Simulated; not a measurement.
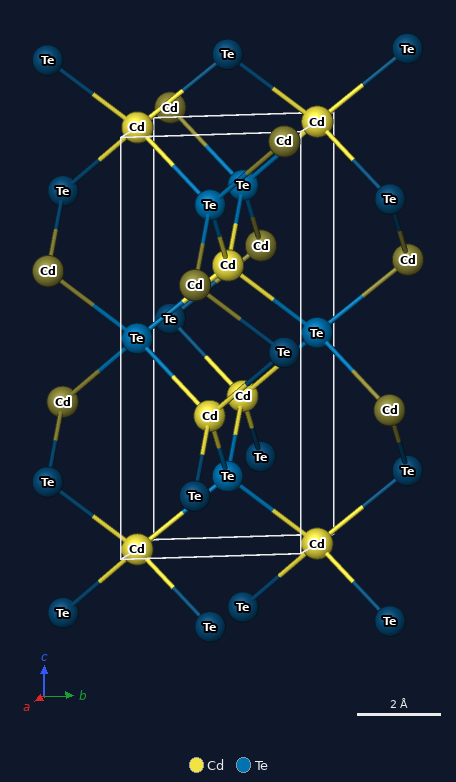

*The structure (ball-and-stick view of the reduced cell, seen slightly off an axis; neighbours outside the cell are drawn fainter).*

Near neighbours in the crystal (not all of them lie inside the picture): Cd has 4 Te at 2.77 to 2.91 Å; Te has 4 Cd at 2.77 to 2.91 Å.

Run report: CdTe, single-point calculation

CdTe (P1, 6 atoms in the cell), computed with DFT PBEsol, scalar-relativistic, plane waves, PAW, PAW set soft_1, no spin polarisation.

The structure derives from a Materials Project entry. Figures and captions count atoms from 1; the log counts them from 0 in places.

Input
```yaml
crystal:
  lattice:
    - [4.522599574, -0.180903983, 0.0]
    - [-2.4179672319, 4.0071381137, 0.0]
    - [0.0, 0.0, 10.2671964247]
  atoms:
    - { symbol: Cd, position: [0.0, 0.494140096, 0.6666666667] }
    - { symbol: Cd, position: [0.505859904, 0.505859904, 0.0] }
    - { symbol: Cd, position: [0.494140096, 0.0, 0.3333333333] }
    - { symbol: Te, position: [0.0, 0.4971164622, 0.1666666667] }
    - { symbol: Te, position: [0.5028835378, 0.5028835378, 0.5] }
    - { symbol: Te, position: [0.4971164622, 0.0, 0.8333333333] }
basis:
  ecutwfc: 420
kpoints:
  mp_grid: { grid: [9, 9, 4] }
hamiltonian:
  xc: pbesol
  pseudopotentials: { kind: paw, paw: { folder: soft_1 } }
scf:
  occupations: { method: gaussian, width: 0.03 }
output:
  forces: true
  stress: true
  eigenvalues: true
  write_density: true
  write_potential: true
  elf: true
  volumetric_format: npy
```

Hardware: 4 threads of Arm Neoverse V1, 24 GiB of memory available, shared host.

Launched with:
```bash
dft run input.yaml --threads 4 --pin off --max-ram 8192MiB --backend cpu --events-out ev --progress --plain --runs-dir out
```

Log
```
Warning: [file] the record states the generating functional pbe (its physics header spells it `PBE`), which answers neither for hamiltonian.xc's functional nor for the pbesol family's — results may be inconsistent (PPs are generated against a specific XC)
Warning: [file] the record states the generating functional pbe (its physics header spells it `PBE`), which answers neither for hamiltonian.xc's functional nor for the pbesol family's — results may be inconsistent (PPs are generated against a specific XC)
Engine: dft, aarch64-unknown-linux-gnu
Pseudopotentials: kind: paw
Pseudopotential: Cd, paw, valence charge 20, recommended cutoff 420 eV (normal), [file]
Pseudopotential: Te, paw, valence charge 16, recommended cutoff 420 eV (normal), [file]
Functional definition: PBEsol
  exchange = pbesol_x
  correlation = pbesol_c
Crystal: 6 atoms, lattice volume = 181.578 Å³
Basis set: ecut = 420 eV, 3547 PW (Γ), exchange–correlation on 64×64×144 points (8 copies of the dense FFT grid, shifted against one another)
Bands: 65, of which v1, the nominal top of the filled ones, is band 54 counted from 1 (53 counted from 0)
Symmetry: 1 space group operations
Space group: P1 (ITA 1), of the structure as read, at distance tolerance 5.7e-5 Å
k-points: 163 of 324 (time reversal used)
Non-local potential: Cd, projectors of the file, l = 0: 3, l = 1: 2, l = 2: 2, l = 3: 1
Non-local potential: Te, projectors of the file, l = 0: 2, l = 1: 2, l = 2: 2, l = 3: 1
PAW form: soft (Blöchl's): semilocal exchange-correlation on the pseudo side does not see the compensation charge
PAW frozen core: Cd, regenerated for the run's functional, and the local potential with it (the file was generated under x = pbe(κ = 0.804, μ = 0.2195149727645171), c = pbe(β = 0.06672455060314922))
PAW frozen core: Te, regenerated for the run's functional, and the local potential with it (the file was generated under x = pbe(κ = 0.804, μ = 0.2195149727645171), c = pbe(β = 0.06672455060314922))
PAW one-centre angular grid: Cd, 590 points (default); XC on 64 Gauss nodes
PAW one-centre angular grid: Te, 590 points (default); XC on 64 Gauss nodes
Initial density: superposition of atomic densities (chi_scale 0.1, normalization cell, long waves kept (reshape's long-wave potential 0.00 eV rms))
Initial wavefunctions: pseudopotential atomic-orbital guess
Functional: x = pbesol(κ = 0.804, μ = 0.12345679012345678), c = pbesol(β = 0.046)
SCF iter   1: F=—  HF=-45259.047096 eV  |F-HF|=—  |Δ(HF+E_count)|=         —  Δρ=2.09e-2  dr2=5.80e-1  ethr=3.10e-3  ⟨swp⟩=7.9  Hψ=42037  notcnv=0  defer=31
preconditioner: auto → Kerker (q_TF=auto, 2.502 Å⁻¹)  [metal: Δε(μ)=0.004 eV  Ē_g=11.269 eV  σ=0.030 eV  W_gap=0.08  n_scr=50 (ndim 8)  ℏωp=20.2 eV  f_vac=0.023  D(μ)=0.24/eV (n_scr^D=0)]
SCF iter   2: F=—  HF=-45258.928246 eV  |F-HF|=—  |Δ(HF+E_count)|=   1.19e-1  Δρ=1.12e-2  dr2=1.86e-1  ethr=5.37e-4  ⟨swp⟩=2.0  Hψ=17271  notcnv=0  defer=707
SCF iter   3: F=—  HF=-45258.917160 eV  |F-HF|=—  |Δ(HF+E_count)|=   1.11e-2  Δρ=3.92e-3  dr2=3.05e-2  ethr=1.72e-4  ⟨swp⟩=3.2  Hψ=17853  notcnv=0  defer=707
SCF iter   4: F=—  HF=-45258.913802 eV  |F-HF|=—  |Δ(HF+E_count)|=   3.36e-3  Δρ=9.34e-4  dr2=5.03e-3  ethr=2.82e-5  ⟨swp⟩=3.0  Hψ=19239  notcnv=0  defer=707
SCF iter   5: F=—  HF=-45258.913598 eV  |F-HF|=—  |Δ(HF+E_count)|=   2.04e-4  Δρ=4.04e-4  dr2=1.70e-3  ethr=4.66e-6  ⟨swp⟩=2.3  Hψ=16791  notcnv=0  defer=707
SCF iter   6: F=—  HF=-45258.913515 eV  |F-HF|=—  |Δ(HF+E_count)|=   8.32e-5  Δρ=1.50e-4  dr2=4.95e-4  ethr=1.57e-6  ⟨swp⟩=2.0  Hψ=10819  notcnv=0  defer=707
SCF iter   7: F=—  HF=-45258.913431 eV  |F-HF|=—  |Δ(HF+E_count)|=   8.39e-5  Δρ=7.85e-5  dr2=6.71e-5  ethr=4.59e-7  ⟨swp⟩=2.0  Hψ=10606  notcnv=0  defer=707
SCF iter   8: F=—  HF=-45258.913612 eV  |F-HF|=—  |Δ(HF+E_count)|=   1.82e-4  Δρ=5.13e-5  dr2=6.63e-6  ethr=6.22e-8  ⟨swp⟩=2.6  Hψ=16362  notcnv=0  defer=707
SCF iter   9: F=—  HF=-45258.913613 eV  |F-HF|=—  |Δ(HF+E_count)|=   9.26e-7  Δρ=2.99e-5  dr2=1.70e-6  ethr=6.14e-9  ⟨swp⟩=2.0  Hψ=18739  notcnv=0  defer=707
SCF iter  10: F=-45258.913613 eV  HF=-45258.913613 eV  |F-HF|=3.35e-9  |Δ(HF+E_count)|=   1.30e-7  Δρ=6.42e-6  dr2=9.78e-8  ethr=9.26e-11  ⟨swp⟩=15.8  Hψ=90528  notcnv=0
SCF 1 converged in 10 iterations: F = -45258.913613 eV  dr2 = 9.78e-8
  greatest PAW one-centre occupation: 1.000 electrons in one spin orbital (limit 2), on the Cd atom at site 0 (counted from 0), in its partial waves of l = 0
```

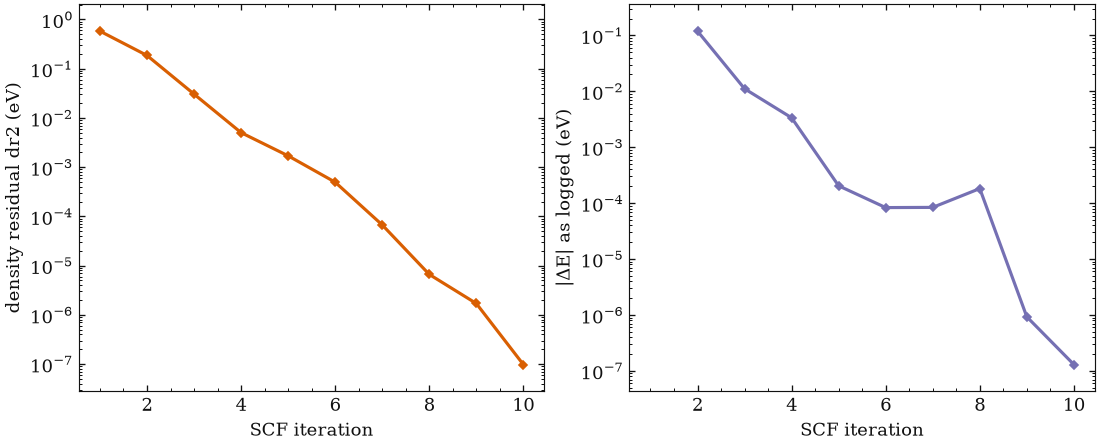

*Convergence of the self-consistent field: density residual dr2 and size of the energy change against the SCF iteration.*

The residual falls at every step.

```
SCF converged after 10 iterations
Free energy (F): -45258.913613 eV
Harris-Foulkes:  -45258.913613 eV  (|F-HF|=3.35e-9)
Internal energy: -45258.913562 eV  (E = F + TS)
E sigma→0 (E₀):  -45258.913588 eV
Entropy (-TS):   -0.000051 eV (-0.008 meV/atom)
Fermi energy:    9.147659 eV
--- Per-component energies (eV) ---
  E_band       = -2218.739585
  E_kinetic    = 1840.352760
  E_local      = -15957.726790  (includes V_loc(G=0)·N_el)
  E_nonlocal   = 575.098324
  E_hartree    = 7540.168749
  E_xc         = -830.419835
  E_vxc        = -892.105342  (∫ρ·V_xc dr)
  E_paw        = -25872.920733  (= ΣΔE_a)
  E_vpaw       = -2864.696527  (= ΣTr[D̂ρ^β])
  E_aug_tail   = 0.001188  (compensation charges beyond the density's cutoff)
  E_ewald      = -12555.617542
  E_core_change = 2.150316  (= ΣΔE_core)
  E_smearing   = -0.000051  (= −TS)
  E_closure    = 0.000000  (closes the sum)
  Σ components = -45258.913613   (vs F -45258.913613, Δ=0.00e0)
--- Forces (eV/Å), atoms counted from 1 ---
  atom   1  Cd     0.00086992     0.01048622    -0.27379596
  atom   2  Cd     0.00155655     0.00461628    -0.19100456
  atom   3  Cd    -0.00188495     0.00628306     0.46469375
  atom   4  Te    -0.00676001    -0.00151447    -0.24550472
  atom   5  Te     0.01069500    -0.00216810    -0.17970955
  atom   6  Te    -0.00447636    -0.01770373     0.42532289
  max |Σ_I F_I| component: 1.86e-6 eV/Å
--- Stress (GPa, compression-positive) ---
       -0.014035       2.037824      -0.051628
        2.037824       0.426882      -0.005533
       -0.051628      -0.005533       0.250701
  P = ⅓ Tr σ = 0.2212 GPa (2.212 kbar)
--- Band table (eV; the first three rows and the last of 163) ---
  k-point 0: bands = ["-93.2569", "-93.2041", "-93.1458", "-54.3564", "-54.3395", "-54.3371", "-54.2984", "-54.2893", "-54.2878", "-54.2376", "-54.2318", "-54.2311", "-27.2544", "-27.2435", "-27.2182", "-27.2040", "-27.1946", "-27.1690", "-27.1601", "-27.1292", "-27.1093", "-27.1006", "-27.0797", "-27.0734", "-27.0358", "-27.0093", "-27.0019", "-2.6570", "-2.0179", "-1.8586", "0.4529", "0.4901", "0.5872", "0.6447", "0.6954", "0.6969", "0.7242", "0.7347", "0.7563", "0.7729", "0.7985", "0.8013", "0.8561", "0.9509", "0.9535", "4.8898", "5.0923", "7.0770", "8.2304", "8.4515", "8.5023", "8.6374", "8.7985", "9.0299", "9.1732", "11.2803", "11.7098", "13.1026", "13.2801", "13.7024", "14.0951", "14.9849", "15.1585", "15.2140", "15.6006"]
  k-point 1: bands = ["-93.2569", "-93.2041", "-93.1458", "-54.3564", "-54.3395", "-54.3371", "-54.2984", "-54.2893", "-54.2878", "-54.2376", "-54.2318", "-54.2311", "-27.2544", "-27.2436", "-27.2182", "-27.2040", "-27.1946", "-27.1690", "-27.1601", "-27.1292", "-27.1093", "-27.1006", "-27.0797", "-27.0734", "-27.0358", "-27.0093", "-27.0019", "-2.6090", "-2.1962", "-1.7226", "0.4177", "0.5465", "0.5800", "0.6464", "0.6780", "0.6944", "0.7250", "0.7299", "0.7526", "0.7715", "0.7992", "0.8002", "0.8588", "0.9184", "1.0166", "4.3321", "5.9037", "7.1854", "7.9495", "8.0367", "8.2631", "8.5886", "8.7964", "8.9442", "10.0650", "11.2079", "11.6370", "12.8172", "13.6305", "13.7924", "14.4853", "14.5950", "14.8391", "15.1745", "15.5815"]
  k-point 2: bands = ["-93.2569", "-93.2041", "-93.1458", "-54.3564", "-54.3395", "-54.3371", "-54.2984", "-54.2893", "-54.2878", "-54.2376", "-54.2318", "-54.2311", "-27.2544", "-27.2435", "-27.2182", "-27.2040", "-27.1946", "-27.1690", "-27.1601", "-27.1292", "-27.1093", "-27.1006", "-27.0797", "-27.0734", "-27.0358", "-27.0093", "-27.0019", "-2.5227", "-2.3515", "-1.6479", "0.4003", "0.5736", "0.6091", "0.6355", "0.6482", "0.6874", "0.7262", "0.7313", "0.7490", "0.7697", "0.7987", "0.8008", "0.8599", "0.9103", "1.0557", "4.0882", "6.8716", "7.0181", "7.4916", "7.4986", "8.2786", "8.5678", "8.8010", "9.1222", "10.7426", "10.8967", "11.5716", "12.6940", "13.7914", "13.9928", "14.3677", "14.6127", "15.0643", "15.2813", "15.3028"]
  k-point 162: bands = ["-93.2569", "-93.2041", "-93.1458", "-54.3564", "-54.3395", "-54.3371", "-54.2985", "-54.2893", "-54.2878", "-54.2377", "-54.2318", "-54.2311", "-27.2547", "-27.2430", "-27.2173", "-27.2042", "-27.1946", "-27.1691", "-27.1598", "-27.1286", "-27.1095", "-27.1001", "-27.0798", "-27.0731", "-27.0355", "-27.0095", "-27.0012", "-2.0749", "-1.8869", "-1.6947", "0.5280", "0.5873", "0.6162", "0.6914", "0.7038", "0.7276", "0.7499", "0.7661", "0.7850", "0.8187", "0.8291", "0.8446", "1.0259", "1.1492", "1.3843", "4.3156", "4.7244", "5.3977", "6.2554", "6.6283", "7.0943", "7.5759", "7.7404", "8.0699", "10.7449", "11.0872", "11.5670", "12.1966", "12.7870", "13.6464", "14.0475", "15.2685", "15.6527", "16.1007", "16.4525"]
```

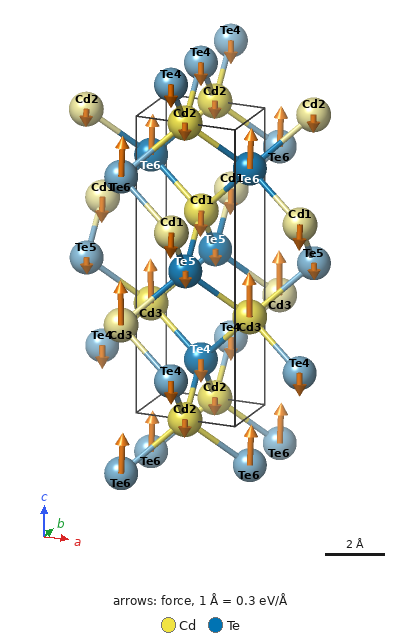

*Forces on the atoms as orange arrows (ball-and-stick view of the reduced cell, seen slightly off an axis; neighbours outside the cell are drawn fainter; atoms are numbered from 1 in the order of the input).*

The largest act on Cd3 (0.46 eV/Å); Te6 (0.43 eV/Å); Cd1 (0.27 eV/Å); Te4 (0.25 eV/Å), among others. The geometry is not a stationary point of this energy.

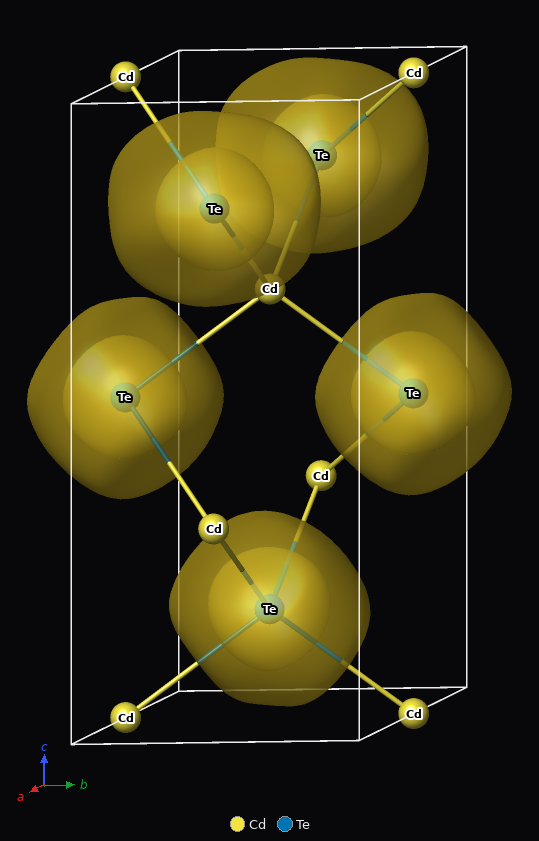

*Isosurface of the electron localisation function at 0.5 (yellow), seen slightly off an axis. Only the valence region is drawn (cores and ρ < 0.01 e/Å³ removed). Sticks mark near contacts. The outline is the cell set on symmetry axes.*

Along the contacts the grid gives the following. Cd–Te (2.77 Å): the ELF is about 0.50 at the midpoint. Cd–Te (2.83 Å): the ELF is about 0.50 at the midpoint. Core electrons are frozen (PAW), so the fields are smoothed inside the atomic spheres.

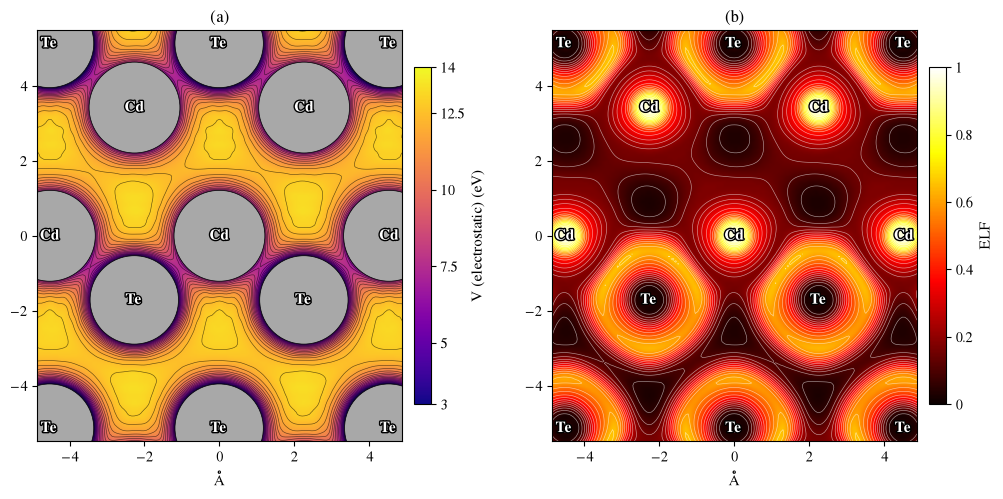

*(a) electrostatic potential energy of an electron; (b) electron localisation function on the (100) plane of the conventional cell. Grey discs, where drawn, cover atomic cores.*

The section cuts through Cd and Te sites. Cd–Te (2.85 Å): the ELF peaks at about 0.65 in the valence shell of Te, 1.2 Å from its nucleus, and drops to about 0.20 between the two atoms. The strong features right at Cd lie inside the PAW spheres (semicore, d or f shells) and say nothing about bonding. Outside the cores the potential energy rises away from the atoms and is highest about 2.4 Å from the nearest atoms; outside the discs it spans about 10 eV, and its zero is arbitrary.

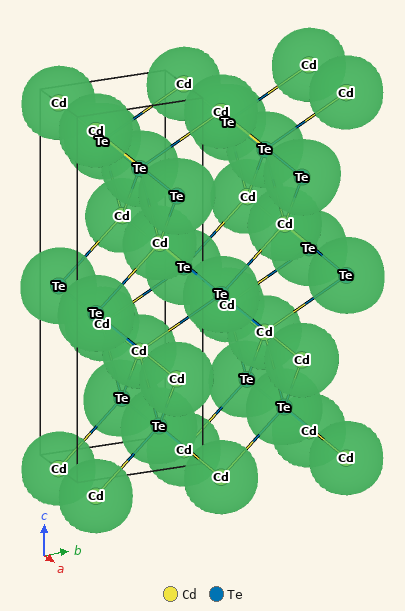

*Isosurface of the valence electron density at 0.5 e/Å³ (green), seen slightly off an axis. Sticks mark near contacts. The outline is the cell set on symmetry axes.*

At this value the density breaks into separate islands; it holds about 80 % of the electrons treated as valence (semicore included). It is pinched off along the Cd–Te (2.77 Å), Cd–Te (2.83 Å) and Cd–Te (2.89 Å) contacts. On the grid the lowest density along these lines, outside the cores, is 0.36 e/Å³ (Cd–Te, 2.77 Å), 0.32 e/Å³ (Cd–Te, 2.83 Å) and 0.29 e/Å³ (Cd–Te, 2.89 Å).

Key numbers

| quantity | value |
| --- | --- |
| outcome | converged |
| space group (tolerance 0.01 Å) | P1 (1) |
| electrons treated | 108 |
| free energy | −45258.9136 eV |
| Fermi energy | 9.148 eV |
| gap on the k-point mesh | 0.05 eV |
| pressure | 0.22 GPa |
| largest force (length of the vector) | 0.465 eV/Å |
| wall time | 69 s (CPU time 4.6 min) |
| peak memory | 1.4 GiB |

Notes

The program warns: the PAW datasets were made with another functional.
